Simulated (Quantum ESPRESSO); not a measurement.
TaN: single-point calculation (part 1 of 4)

TaN (4 atoms in the cell), computed with Kohn-Sham DFT of a periodic cell, PBE, DFT+U, GBRV 1.5 PBE, spin-polarised (Quantum ESPRESSO 7.5).

The structure derives from an entry of the Crystallography Open Database.

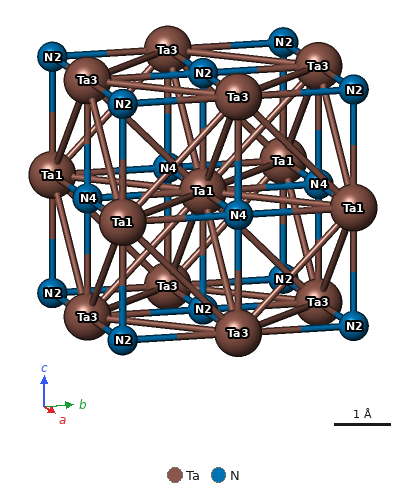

**Figure 1.** The structure as given in the input (ball-and-stick view of the cell 2 times as large as that of the calculation, set on its symmetry axes, seen slightly off an axis; atoms are numbered from 1 in the order of the input).

### The input
```
&CONTROL
  calculation = 'scf'
  prefix = 'pwscf'
  outdir = './tmp'
  pseudo_dir = './pseudo'
  tprnfor = .true.
  disk_io = 'low'
/
&SYSTEM
  ibrav = 0
  nat = 4
  ntyp = 4
  ecutwfc = 45
  ecutrho = 360
  nbnd = 29
  occupations = 'smearing'
  smearing = 'gaussian'
  degauss = 0.00367493
  nspin = 2
  starting_magnetization(1) = 0.1538
  starting_magnetization(2) = 0
  starting_magnetization(3) = -0.1538
  starting_magnetization(4) = -0
  tot_magnetization = 0
  nosym = .true.
/
&ELECTRONS
  conv_thr = 1.6d-07
  electron_maxstep = 120
  mixing_beta = 0.3
  mixing_ndim = 12
  startingpot = 'file'
  mixing_fixed_ns = 12
/
ATOMIC_SPECIES
Ta1  180.9479 ta_pbe_v1.uspp.F.UPF
N1    14.0070 n_pbe_v1.2.uspp.F.UPF
Ta2  180.9479 ta_pbe_v1.uspp.F.UPF
N2    14.0070 n_pbe_v1.2.uspp.F.UPF
CELL_PARAMETERS angstrom
  -2.1790013100   -2.1790013100   -4.3580026200
   2.1790013100   -2.1790013100    0.0000000000
  -2.1790013100   -2.1790013100    0.0000000000
ATOMIC_POSITIONS crystal
Ta1    0.5000000000    0.0000000000    0.5000000000
N1     0.0000000000    0.0000000000    0.0000000000
Ta2    0.0000000000    0.5000000000    0.5000000000
N2     0.5000000000    0.5000000000    0.0000000000
K_POINTS automatic
4 4 4 0 0 0
HUBBARD {atomic}
U Ta1-5d 8.0
J0 Ta1-5d 0.5
U Ta2-5d 8.0
J0 Ta2-5d 0.5
```

### File pp_density.in
```
&INPUTPP
  prefix = 'pwscf'
  outdir = './tmp'
  filplot = 'density.dat'
  plot_num = 0
/
&PLOT
  nfile = 1
  filepp(1) = 'density.dat'
  iflag = 3
  output_format = 6
  fileout = 'density.cube'
/
```

### File pp_potential.in
```
&INPUTPP
  prefix = 'pwscf'
  outdir = './tmp'
  filplot = 'potential.dat'
  plot_num = 11
/
&PLOT
  nfile = 1
  filepp(1) = 'potential.dat'
  iflag = 3
  output_format = 6
  fileout = 'potential.cube'
/
```

### File pp_spin.in
```
&INPUTPP
  prefix = 'pwscf'
  outdir = './tmp'
  filplot = 'spin.dat'
  plot_num = 6
/
&PLOT
  nfile = 1
  filepp(1) = 'spin.dat'
  iflag = 3
  output_format = 6
  fileout = 'spin.cube'
/
```

### File start.in
```
&CONTROL
  calculation = 'scf'
  prefix = 'pwscf'
  outdir = './tmp'
  pseudo_dir = './pseudo'
  disk_io = 'nowf'
/
&SYSTEM
  ibrav = 0
  nat = 4
  ntyp = 4
  ecutwfc = 45
  ecutrho = 360
  nbnd = 29
  occupations = 'smearing'
  smearing = 'gaussian'
  degauss = 0.00367493
  nspin = 2
  starting_magnetization(1) = 0.1538
  starting_magnetization(2) = 0
  starting_magnetization(3) = -0.1538
  starting_magnetization(4) = -0
  tot_magnetization = 0
  nosym = .true.
/
&ELECTRONS
  conv_thr = 1.6d-07
  electron_maxstep = 1
  mixing_beta = 0.3
  mixing_ndim = 12
  scf_must_converge = .false.
/
ATOMIC_SPECIES
Ta1  180.9479 ta_pbe_v1.uspp.F.UPF
N1    14.0070 n_pbe_v1.2.uspp.F.UPF
Ta2  180.9479 ta_pbe_v1.uspp.F.UPF
N2    14.0070 n_pbe_v1.2.uspp.F.UPF
CELL_PARAMETERS angstrom
  -2.1790013100   -2.1790013100   -4.3580026200
   2.1790013100   -2.1790013100    0.0000000000
  -2.1790013100   -2.1790013100    0.0000000000
ATOMIC_POSITIONS crystal
Ta1    0.5000000000    0.0000000000    0.5000000000
N1     0.0000000000    0.0000000000    0.0000000000
Ta2    0.0000000000    0.5000000000    0.5000000000
N2     0.5000000000    0.5000000000    0.0000000000
K_POINTS automatic
4 4 4 0 0 0
HUBBARD {atomic}
U Ta1-5d 8.0
J0 Ta1-5d 0.5
U Ta2-5d 8.0
J0 Ta2-5d 0.5
```

Launched with:
```bash
OMP_NUM_THREADS=1 pw.x -in start.in > start.out
cp occup.txt tmp/pwscf.save/occup.txt
OMP_NUM_THREADS=1 pw.x -in pw.in > pw.out
OMP_NUM_THREADS=1 pp.x -in pp_density.in > pp_density.out
OMP_NUM_THREADS=1 pp.x -in pp_potential.in > pp_potential.out
OMP_NUM_THREADS=1 pp.x -in pp_spin.in > pp_spin.out
```

### Output
```
This program is part of the open-source Quantum ESPRESSO suite
     for quantum simulation of materials; please cite
         "P. Giannozzi et al., J. Phys.:Condens. Matter 21 395502 (2009);
         "P. Giannozzi et al., J. Phys.:Condens. Matter 29 465901 (2017);
         "P. Giannozzi et al., J. Chem. Phys. 152 154105 (2020);
          URL
     in publications or presentations arising from this work. More details at

     G-vector sticks info
     --------------------
     sticks:   dense  smooth     PW     G-vecs:    dense   smooth      PW
     Sum        1687     839    275                32221    11475    2101

     Using Slab Decomposition

     bravais-lattice index     =            0
     lattice parameter (alat)  =      10.0863  a.u.
     unit-cell volume          =     279.2731 (a.u.)^3
     number of atoms/cell      =            4
     number of atomic types    =            4
     number of electrons       =        36.00 (up:  18.00, down:  18.00)
     number of Kohn-Sham states=           29
     kinetic-energy cutoff     =      45.0000  Ry
     charge density cutoff     =     360.0000  Ry
     scf convergence threshold =      1.6E-07
     mixing beta               =       0.3000
     number of iterations used =           12  plain     mixing
     Exchange-correlation= SLA  PW   PBE  PBE
                           (   1   4   3   4   0   0   0)
     Hubbard projectors: atomic
     Hubbard parameters of DFT+U (Dudarev formulation) in eV:
     U(Ta1-5d) =  8.0000
     J0(Ta1-5d) =  0.5000
     U(Ta2-5d) =  8.0000
     J0(Ta2-5d) =  0.5000

     Internal variables: lda_plus_u =T, lda_plus_u_kind = 0

     Internal variables: orbital_resolved =F, hub_pot_fix =F, apply_U = F

     celldm(1)=  10.086302  celldm(2)=   0.000000  celldm(3)=   0.000000
     celldm(4)=   0.000000  celldm(5)=   0.000000  celldm(6)=   0.000000

     crystal axes: (cart. coord. in units of alat)
               a(1) = (  -0.408248  -0.408248  -0.816497 )
               a(2) = (   0.408248  -0.408248   0.000000 )
               a(3) = (  -0.408248  -0.408248   0.000000 )

     reciprocal axes: (cart. coord. in units 2 pi/alat)
               b(1) = (  0.000000 -0.000000 -1.224745 )
               b(2) = (  1.224745 -1.224745  0.000000 )
               b(3) = ( -1.224745 -1.224745  1.224745 )

     PseudoPot. # 1 for Ta read from file:
     ta_pbe_v1.uspp.F.UPF
     Pseudo is Ultrasoft + core correction, Zval = 13.0
     Generated by new atomic code, or converted to UPF format
     Using radial grid of  921 points,  7 beta functions with:
                l(1) =   0
                l(2) =   0
                l(3) =   1
                l(4) =   1
                l(5) =   2
                l(6) =   2
                l(7) =   3
     Q(r) pseudized with  6 coefficients,  rinner =    1.300   1.300   1.300
                                                       1.300   1.300   1.300
                                                       1.300

     PseudoPot. # 2 for N  read from file:
     n_pbe_v1.2.uspp.F.UPF
     Pseudo is Ultrasoft + core correction, Zval =  5.0
     Generated by new atomic code, or converted to UPF format
     Using radial grid of  729 points,  4 beta functions with:
                l(1) =   0
                l(2) =   0
                l(3) =   1
                l(4) =   1
     Q(r) pseudized with  8 coefficients,  rinner =    0.900   0.900   0.900

     PseudoPot. # 3 for Ta read from file:
     ta_pbe_v1.uspp.F.UPF
     Pseudo is Ultrasoft + core correction, Zval = 13.0
     Generated by new atomic code, or converted to UPF format
     Using radial grid of  921 points,  7 beta functions with:
                l(1) =   0
                l(2) =   0
                l(3) =   1
                l(4) =   1
                l(5) =   2
                l(6) =   2
                l(7) =   3
     Q(r) pseudized with  6 coefficients,  rinner =    1.300   1.300   1.300
                                                       1.300   1.300   1.300
                                                       1.300

     PseudoPot. # 4 for N  read from file:
     n_pbe_v1.2.uspp.F.UPF
     Pseudo is Ultrasoft + core correction, Zval =  5.0
     Generated by new atomic code, or converted to UPF format
     Using radial grid of  729 points,  4 beta functions with:
                l(1) =   0
                l(2) =   0
                l(3) =   1
                l(4) =   1
     Q(r) pseudized with  8 coefficients,  rinner =    0.900   0.900   0.900

     atomic species   valence    mass     pseudopotential
     Ta1              13.00   180.94790     Ta( 1.00)
     N1                5.00    14.00700     N ( 1.00)
     Ta2              13.00   180.94790     Ta( 1.00)
     N2                5.00    14.00700     N ( 1.00)

     Starting magnetic structure
     atomic species   magnetization
     Ta1             0.154
     N1              0.000
     Ta2            -0.154
     N2             -0.000

     No symmetry found

   Cartesian axes

     site n.     atom                  positions (alat units)
         1        Ta1    tau(   1) = (  -0.4082483  -0.4082483  -0.4082483  )
         2        N1     tau(   2) = (   0.0000000  -0.0000000   0.0000000  )
         3        Ta2    tau(   3) = (   0.0000000  -0.4082483   0.0000000  )
         4        N2     tau(   4) = (   0.0000000  -0.4082483  -0.4082483  )

     number of k points=    36  Gaussian smearing, width (Ry)=  0.0037
                       cart. coord. in units 2pi/alat
        k(    1) = (   0.0000000  -0.0000000   0.0000000), wk =   0.0156250
        k(    2) = (  -0.3061862  -0.3061862   0.3061862), wk =   0.0312500
        k(    3) = (   0.6123724   0.6123724  -0.6123724), wk =   0.0156250
        k(    4) = (   0.3061862  -0.3061862   0.0000000), wk =   0.0312500
        k(    5) = (   0.0000000  -0.6123724   0.3061862), wk =   0.0312500
        k(    6) = (   0.9185587   0.3061862  -0.6123724), wk =   0.0312500
        k(    7) = (   0.6123724   0.0000000  -0.3061862), wk =   0.0312500
        k(    8) = (  -0.6123724   0.6123724  -0.0000000), wk =   0.0156250
        k(    9) = (  -0.9185587   0.3061862   0.3061862), wk =   0.0312500
        k(   10) = (   0.0000000   1.2247449  -0.6123724), wk =   0.0156250
        k(   11) = (   0.0000000  -0.0000000  -0.3061862), wk =   0.0312500
        k(   12) = (  -0.3061862  -0.3061862   0.0000000), wk =   0.0312500
        k(   13) = (   0.6123724   0.6123724  -0.9185587), wk =   0.0312500
        k(   14) = (   0.3061862   0.3061862  -0.6123724), wk =   0.0312500
        k(   15) = (   0.3061862  -0.3061862  -0.3061862), wk =   0.0312500
        k(   16) = (   0.0000000  -0.6123724   0.0000000), wk =   0.0312500
        k(   17) = (   0.9185587   0.3061862  -0.9185587), wk =   0.0312500
        k(   18) = (   0.6123724   0.0000000  -0.6123724), wk =   0.0312500
        k(   19) = (  -0.6123724   0.6123724  -0.3061862), wk =   0.0312500
        k(   20) = (  -0.9185587   0.3061862   0.0000000), wk =   0.0312500
        k(   21) = (   0.0000000   1.2247449  -0.9185587), wk =   0.0312500
        k(   22) = (  -0.3061862   0.9185587  -0.6123724), wk =   0.0312500
        k(   23) = (  -0.3061862   0.3061862  -0.3061862), wk =   0.0312500
        k(   24) = (  -0.6123724   0.0000000   0.0000000), wk =   0.0312500
        k(   25) = (   0.3061862   0.9185587  -0.9185587), wk =   0.0312500
        k(   26) = (   0.0000000   0.6123724  -0.6123724), wk =   0.0312500
        k(   27) = (   0.0000000   0.0000000   0.6123724), wk =   0.0156250
        k(   28) = (  -0.3061862  -0.3061862   0.9185587), wk =   0.0312500
        k(   29) = (   0.6123724   0.6123724   0.0000000), wk =   0.0156250
        k(   30) = (   0.3061862  -0.3061862   0.6123724), wk =   0.0312500
        k(   31) = (   0.0000000  -0.6123724   0.9185587), wk =   0.0312500
        k(   32) = (   0.9185587   0.3061862   0.0000000), wk =   0.0312500
        k(   33) = (   0.6123724   0.0000000   0.3061862), wk =   0.0312500
        k(   34) = (  -0.6123724   0.6123724   0.6123724), wk =   0.0156250
        k(   35) = (  -0.9185587   0.3061862   0.9185587), wk =   0.0312500
        k(   36) = (   0.0000000   1.2247449   0.0000000), wk =   0.0156250

     Dense  grid:    32221 G-vectors     FFT dimensions: (  64,  36,  36)

     Smooth grid:    11475 G-vectors     FFT dimensions: (  45,  25,  25)

     Generating pointlists ...
     new r_m :   0.1684 (alat units)  1.6986 (a.u.) for type    1
     new r_m :   0.1684 (alat units)  1.6986 (a.u.) for type    2
     new r_m :   0.1684 (alat units)  1.6986 (a.u.) for type    3
     new r_m :   0.1684 (alat units)  1.6986 (a.u.) for type    4

     The initial density is read from file :
     ./tmp/pwscf.save/charge-density

     negative rho (up, down):  9.744E-02 9.743E-02
     Number of Hubbard iterations with fixed ns = 12

     STARTING HUBBARD OCCUPATIONS:

     =================== HUBBARD OCCUPATIONS ===================
     ------------------------ ATOM    1 ------------------------
     Tr[ns(  1)] (up, down, total) =   2.00000  0.00000  2.00000
     Atomic magnetic moment for atom   1 =   2.00000
     SPIN  1
     eigenvalues:
      -0.000 -0.000  0.000  1.000  1.000
     eigenvectors (columns):
       0.257  0.059  0.156 -0.331 -0.893
      -0.651  0.229 -0.312  0.505 -0.414
       0.573 -0.109  0.150  0.791 -0.109
       0.227  0.964  0.023 -0.016  0.139
       0.361 -0.061 -0.925 -0.099 -0.025
     occupation matrix ns (before diag.):
       0.906  0.203 -0.164 -0.119  0.055
       0.203  0.427  0.445 -0.066 -0.039
      -0.164  0.445  0.637 -0.028 -0.075
      -0.119 -0.066 -0.028  0.020 -0.002
       0.055 -0.039 -0.075 -0.002  0.010
     SPIN  2
     eigenvalues:
       0.000  0.000  0.000  0.000  0.000
     eigenvectors (columns):
       1.000  0.000  0.000  0.000  0.000
       0.000  1.000  0.000  0.000  0.000
       0.000  0.000  1.000  0.000  0.000
       0.000  0.000  0.000  1.000  0.000
       0.000  0.000  0.000  0.000  1.000
     occupation matrix ns (before diag.):
       0.000  0.000  0.000  0.000  0.000
       0.000  0.000  0.000  0.000  0.000
       0.000  0.000  0.000  0.000  0.000
       0.000  0.000  0.000  0.000  0.000
       0.000  0.000  0.000  0.000  0.000
     ------------------------ ATOM    3 ------------------------
     Tr[ns(  3)] (up, down, total) =   0.00000  2.00010  2.00010
     Atomic magnetic moment for atom   3 =  -2.00010
     SPIN  1
     eigenvalues:
       0.000  0.000  0.000  0.000  0.000
     eigenvectors (columns):
       1.000  0.000  0.000  0.000  0.000
       0.000  1.000  0.000  0.000  0.000
       0.000  0.000  1.000  0.000  0.000
       0.000  0.000  0.000  1.000  0.000
       0.000  0.000  0.000  0.000  1.000
     occupation matrix ns (before diag.):
       0.000  0.000  0.000  0.000  0.000
       0.000  0.000  0.000  0.000  0.000
       0.000  0.000  0.000  0.000  0.000
       0.000  0.000  0.000  0.000  0.000
       0.000  0.000  0.000  0.000  0.000
     SPIN  2
     eigenvalues:
      -0.000  0.000  0.000  1.000  1.000
     eigenvectors (columns):
      -0.388 -0.545  0.206  0.175  0.692
       0.477  0.481  0.406 -0.206  0.578
       0.518 -0.230  0.283  0.756 -0.166
       0.151  0.204 -0.809  0.350  0.398
       0.575 -0.614 -0.241 -0.483  0.033
     occupation matrix ns (before diag.):
       0.509  0.364  0.017  0.337 -0.062
       0.364  0.377 -0.251  0.158  0.118
       0.017 -0.251  0.599  0.198 -0.371
       0.337  0.158  0.198  0.281 -0.156
      -0.062  0.118 -0.371 -0.156  0.235

     Number of occupied Hubbard levels =    4.0001

     Atomic wfc used for Hubbard projectors are NOT orthogonalized

     Starting wfcs are   34 randomized atomic wfcs

     Self-consistent Calculation

     iteration #  1     ecut=    45.00 Ry     beta= 0.30
     Davidson diagonalization with overlap
     c_bands:  1 eigenvalues not converged
     c_bands:  1 eigenvalues not converged
     c_bands:  1 eigenvalues not converged
     c_bands:  1 eigenvalues not converged
     c_bands:  1 eigenvalues not converged
     c_bands:  1 eigenvalues not converged
     c_bands:  1 eigenvalues not converged
     c_bands:  1 eigenvalues not converged
     ethr =  1.00E-05,  avg # of iterations = 15.1

     =================== HUBBARD OCCUPATIONS ===================
     ------------------------ ATOM    1 ------------------------
     Tr[ns(  1)] (up, down, total) =   4.10169  2.83189  6.93358
     Atomic magnetic moment for atom   1 =   1.26980
     SPIN  1
     eigenvalues:
       0.712  0.729  0.759  0.922  0.980
     eigenvectors (columns):
      -0.114  0.160  0.404 -0.893  0.011
       0.094 -0.036 -0.705 -0.345 -0.612
       0.016  0.084  0.556  0.255 -0.787
      -0.037  0.981 -0.145  0.115  0.039
       0.988  0.057  0.099 -0.070  0.074
     occupation matrix ns (before diag.):
       0.888  0.049 -0.039 -0.022  0.015
       0.049  0.861  0.092 -0.010 -0.010
      -0.039  0.092  0.906 -0.004 -0.017
      -0.022 -0.010 -0.004  0.732 -0.001
       0.015 -0.010 -0.017 -0.001  0.715
     SPIN  2
     eigenvalues:
       0.439  0.496  0.551  0.657  0.688
     eigenvectors (columns):
       0.009  0.044  0.016  0.989  0.138
      -0.514  0.854  0.063 -0.028 -0.044
      -0.857 -0.511 -0.061  0.030  0.006
      -0.019  0.034  0.018 -0.140  0.989
      -0.020 -0.086  0.996 -0.009 -0.017
     occupation matrix ns (before diag.):
       0.657 -0.005  0.005  0.004 -0.001
      -0.005  0.482 -0.025 -0.008  0.003
       0.005 -0.025  0.455 -0.001 -0.004
       0.004 -0.008 -0.001  0.687 -0.002
      -0.001  0.003 -0.004 -0.002  0.551
     ------------------------ ATOM    3 ------------------------
     Tr[ns(  3)] (up, down, total) =   2.85219  4.09113  6.94332
     Atomic magnetic moment for atom   3 =  -1.23895
     SPIN  1
     eigenvalues:
       0.445  0.493  0.546  0.673  0.696
     eigenvectors (columns):
      -0.006 -0.089  0.071 -0.892 -0.438
      -0.337 -0.934  0.059  0.102 -0.004
       0.912 -0.341 -0.226  0.024 -0.029
       0.031 -0.058  0.055 -0.431  0.898
      -0.232  0.013 -0.968 -0.089  0.025
     occupation matrix ns (before diag.):
       0.675 -0.016 -0.002 -0.010  0.008
      -0.016  0.489  0.014 -0.008 -0.008
      -0.002  0.014  0.456 -0.009  0.021
      -0.010 -0.008 -0.009  0.690  0.009
       0.008 -0.008  0.021  0.009  0.542
     SPIN  2
     eigenvalues:
       0.694  0.719  0.761  0.938  0.979
     eigenvectors (columns):
      -0.030  0.731  0.343 -0.582  0.095
       0.003 -0.244 -0.620 -0.599  0.445
       0.448  0.080 -0.344 -0.253 -0.781
       0.164 -0.624  0.611 -0.448 -0.094
       0.878  0.101  0.076  0.195  0.418
     occupation matrix ns (before diag.):
       0.800  0.078  0.008  0.064 -0.013
       0.078  0.865 -0.048  0.032  0.021
       0.008 -0.048  0.892  0.033 -0.107
       0.064  0.032  0.033  0.780 -0.031
      -0.013  0.021 -0.107 -0.031  0.754

     Number of occupied Hubbard levels =   13.8769

     RESET ns to initial values (iter <= mixing_fixed_ns)

     negative rho (up, down):  9.836E-02 9.834E-02

     total energy              =    -320.30080643 Ry
     estimated scf accuracy    <       6.92918299 Ry

     total magnetization       =     0.00 Bohr mag/cell
     absolute magnetization    =     3.25 Bohr mag/cell

     iteration #  2     ecut=    45.00 Ry     beta= 0.30
     Davidson diagonalization with overlap
     ethr =  1.00E-02,  avg # of iterations =  2.3

     RESET ns to initial values (iter <= mixing_fixed_ns)

     negative rho (up, down):  9.821E-02 9.822E-02

     total energy              =    -321.70380990 Ry
     estimated scf accuracy    <       0.03973763 Ry

     total magnetization       =     0.00 Bohr mag/cell
     absolute magnetization    =     3.12 Bohr mag/cell

     iteration #  3     ecut=    45.00 Ry     beta= 0.30
     Davidson diagonalization with overlap
     ethr =  1.10E-04,  avg # of iterations =  2.4

     RESET ns to initial values (iter <= mixing_fixed_ns)

     negative rho (up, down):  9.825E-02 9.832E-02

     total energy              =    -321.70831959 Ry
     estimated scf accuracy    <       0.01423973 Ry

     total magnetization       =    -0.00 Bohr mag/cell
     absolute magnetization    =     3.13 Bohr mag/cell

     iteration #  4     ecut=    45.00 Ry     beta= 0.30
     Davidson diagonalization with overlap
     ethr =  3.96E-05,  avg # of iterations =  2.4
```

Time and hardware: the PBE+U single point behind this (4 atoms in its input) took 85 s (wall time) on one thread of Arm Neoverse V1. The host was shared with other jobs.
